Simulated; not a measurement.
A series of runs on KBaBiWO6 (F-43m).

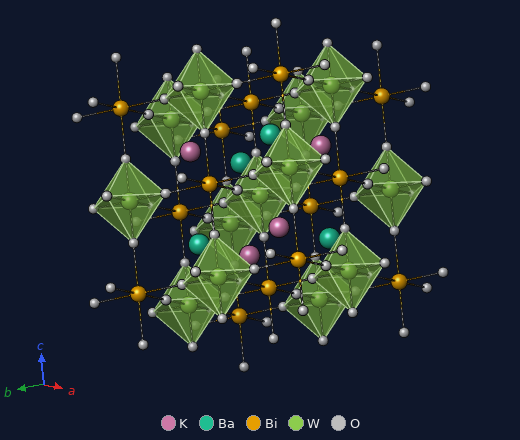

The structure (potassium pink, barium teal, bismuth orange, tungsten green, oxygen light grey). Some periodic images of atoms are drawn too.

The structure is cubic, space group F-43m (No. 216). Conventional cell: a = 8.599 Å, b = 8.599 Å, c = 8.599 Å, α = 90.00°, β = 90.00°, γ = 90.00°. Nearest to K lie 12 O at 3.05 Å. Nearest to Ba lie 12 O at 3.05 Å. Nearest to Bi lie 6 O at 2.36 Å. Nearest to W lie 6 O at 1.94 Å. Nearest to O lie 1 W at 1.94 Å and 1 Bi at 2.36 Å and 2 Ba at 3.05 Å and 2 K at 3.05 Å. Farther neighbours and most contacts between anions are not listed.

```cif
data_structure
_symmetry_space_group_name_H-M 'P 1'
_symmetry_Int_Tables_number 1
_cell_length_a 6.0803
_cell_length_b 6.0803
_cell_length_c 6.0803
_cell_angle_alpha 60.000
_cell_angle_beta 60.000
_cell_angle_gamma 60.000
_cell_volume 158.95
loop_
_atom_site_label
_atom_site_type_symbol
_atom_site_fract_x
_atom_site_fract_y
_atom_site_fract_z
_atom_site_occupancy
K1 K 0.75000 0.75000 0.75000 1
Ba2 Ba 0.25000 0.25000 0.25000 1
Bi3 Bi 0.00000 0.00000 0.00000 1
W4 W 0.50000 0.50000 0.50000 1
O5 O 0.72567 0.27433 0.27433 1
O6 O 0.27433 0.72567 0.72567 1
O7 O 0.72567 0.72567 0.27433 1
O8 O 0.27433 0.27433 0.72567 1
O9 O 0.27433 0.72567 0.27433 1
O10 O 0.72567 0.27433 0.72567 1
```

The cell is the Materials Project's (PBE, PBE+U or r2SCAN) relaxed one; the ions were relaxed with PBE or PBE+U in the database cell. Spin-orbit coupling is left out unless a run names it.

Gaps on one mesh (2×2×2 mesh, 663 empty bands, screening to 150 eV, PAW set soft_1 files) as the start is changed. Program: an electronic-structure code.

| run | U (eV) | start gap (eV) | G0W0 gap (eV) |
| --- | --- | --- | --- |
| PBE | 0 | 2.138 | 2.960 |
| PBE+U(W-d,3) | 3 | 2.221 | 2.904 |
| PBE+U(W-d,10) | 10 | 2.529 | 2.754 |

**Question.** Fit the last column against U by a straight line and predict the withheld run, PBE+U(W-d,2) (U = 2). How good is the prediction?

Least squares: the means are x = 4.333 and y = 2.873 eV; Σ(x − x̄)(y − ȳ) = -1.09 and Σ(x − x̄)² = 52.67, so the slope is -0.0207.

G0W0: 2.962 −0.0207 x eV, with an r.m.s. residual of 0.003 eV. It predicts 2.921 eV; the run gave 2.924 eV, a miss of +0.003 eV, 1 % of the range of the series. The prediction is good.

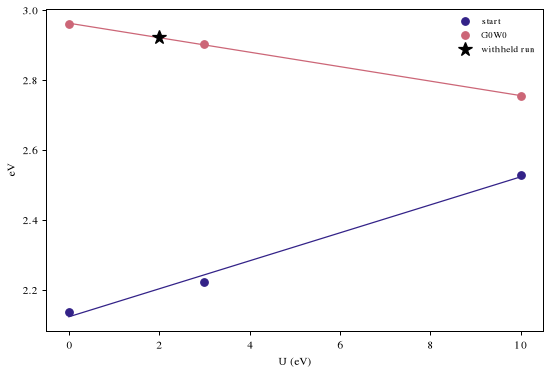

The fit and the withheld run.

The slopes are 0.040 (start) and -0.021 (G0W0) eV per unit.

Limits: not at the basis limit; no spin-orbit coupling; coarse k mesh.

Measured cost of this study's runs, whether or not they are used above (G0W0, KBaBiWO6, 10 atoms, k-mesh 2×2×2, cutoff 420 eV, 663 empty bands, screening cutoff 150 eV, contour deformation), all on 1 × NVIDIA H100 80GB HBM3 (shared by up to 6 runs) with 2 threads of AMD EPYC 7R13 (Zen 3), shared host:

| level | runs | wall time |
| --- | --- | --- |
| PBE | 1 | 10 s |
| PBE+U | 3 | 29 to 44 s each |

[Paths, hosts, dates, memory and timing lines, banners, echoed tables and standing remarks are left out of the program output.]

[Logs are printed without paths, hosts, clocks, repeated set-up lines and the standing remarks that a program may print on its own settings, such as how far it seeks lower states.]

[Runs of the session that timed out or met a known fault of the program may be left out.]

[Cells called generated may have been cut or substituted from an entry of the Crystallography Open Database or the Materials Project.]

[Hosts, paths, dates, database ids (printed as entryN), source tags and the programs' standing remarks are cut or masked in the printed files.]
